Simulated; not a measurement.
## STM study: Monolayer TiSeS

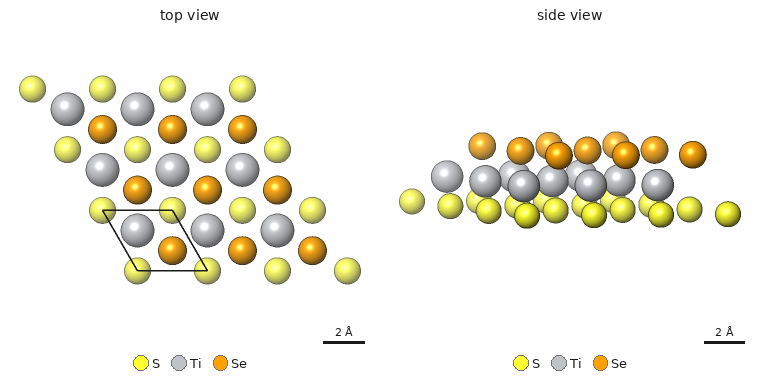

The relaxed structure from above and from the side.

Theory: DFT PBE+D3(BJ), scalar-relativistic, plane waves, PAW. Cutoff 420 eV, 24 × 24 k-points, Gaussian smearing 0.05 eV, dipole correction. No spin polarisation. No Hubbard term, so a correlated insulator may come out metallic. The run warns that the functional's potential is rough in the thin density of the vacuum, where the tip is; weak contrasts and barriers may feel it.

Images follow the Tersoff–Hamann model: the current is the local density of the sample's states between the Fermi level and the bias, at the tip's centre. Bias windows are sharp sums over the levels of the k mesh.

```xyz
3
Lattice="3.4340 0.0000 0.0000 -1.7170 2.9739 0.0000 0.0000 0.0000 20.9794" Properties=species:S:1:pos:R:3 pbc="T T T"
S     0.0000    0.0000    9.0000
Ti    0.0000    1.9826   10.3481
Se    1.7170    0.9913   11.9794
```

### 1. One image

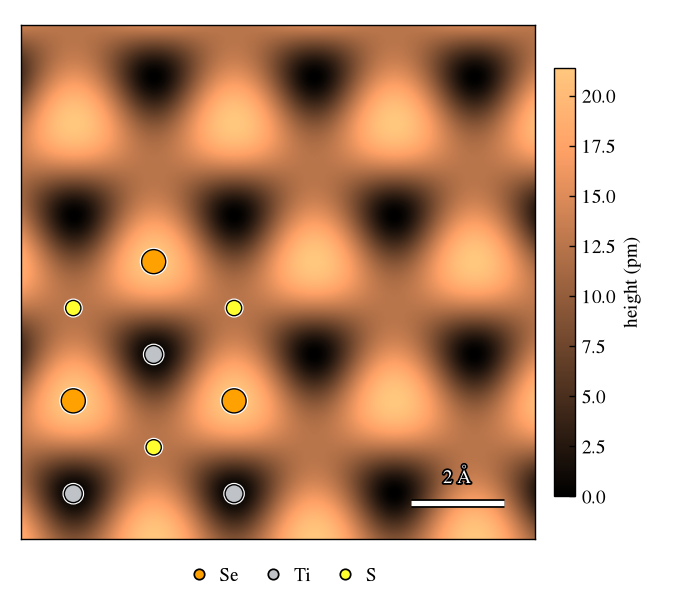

Constant-current image at a set point of 2.9 × 10⁻⁷ e/Å³ of this surface, sample bias +0.50 V. The atoms seen from above are drawn over one corner (deeper ones smaller).

What lies under the maxima and minima of this image?

Answer. The brightest spots lie over the top Se atoms; the darkest points are over the sites above the Ti atoms 1.6 Å below the top plane. The corrugation is 21 pm at a mean tip height of 4.5 Å.

### 2. Approach curves

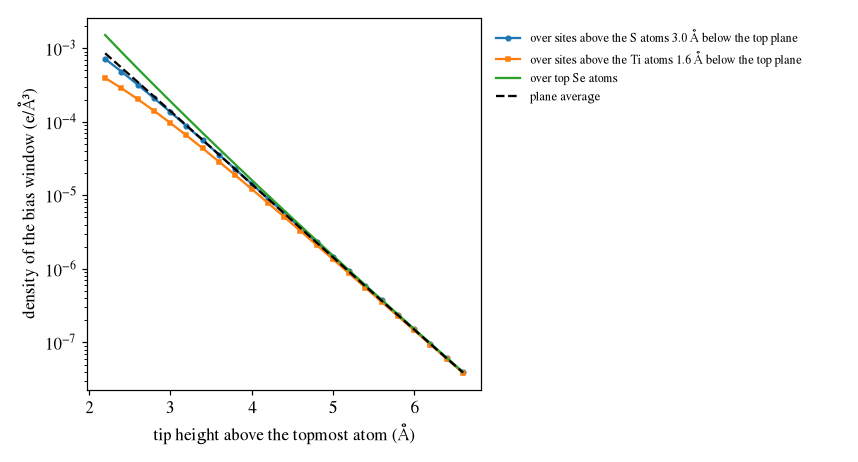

Approach curves over this surface at a sample bias of +1.50 V.

How fast does the current decay, and what apparent barrier height does that imply?

Answer. Near 4 Å the plane average falls as exp(−2.29 z/Å), a factor of 9.9 per ångström, which gives an apparent barrier of 5.0 eV (0.952 eV Å² times the slope squared). The vacuum level lies 5.34 eV above zero bias. The upper edge of the window lies 3.84 eV under it. The apparent barrier is above 3.84 eV. At 4 Å the 0.50 eV of states nearest the upper edge carry 75 % of the density.

### 3. States by depth

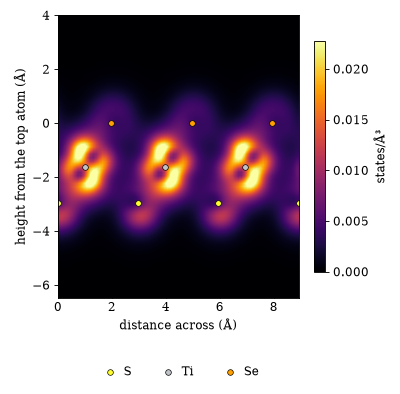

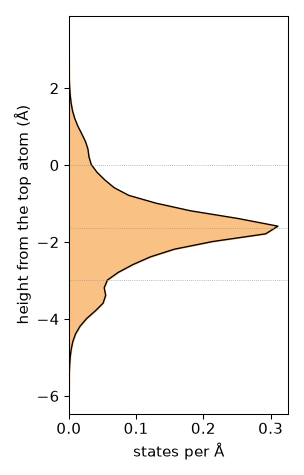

Density of all states between +0.25 and +0.50 eV (zero: the Fermi level) of this surface: side view, averaged along the second cell vector, and the full density summed over planes, the part near the nuclei included (dotted lines mark the atomic planes).

The first picture shows the smooth PAW orbitals' density alone, which lacks about 28 % of these states' charge, near the nuclei; the shares below count all of it.

Where in the slab do these states sit?

Answer. The window holds 0.51 states per cell. Shares by plane (space cut midway between planes), top to bottom: Se 16 %, Ti 61 %, S 23 %; the outer planes' shares include the vacuum, and density in a gap between layers is shared out between the planes on either side.

Run times: 3 timed runs behind this (inputs of 3 atoms) took 17 s to 3.9 min of wall time each, on one thread of Arm Neoverse N1. Of these: PBE+D3(BJ) relaxation, 17 s. Launch command: `dft run input.yaml --threads 1 --pin off --max-ram 2211MiB --backend cpu --events-out ev --progress --plain --runs-dir out`. The hosts were shared, so the times are rough. The program was a development build.
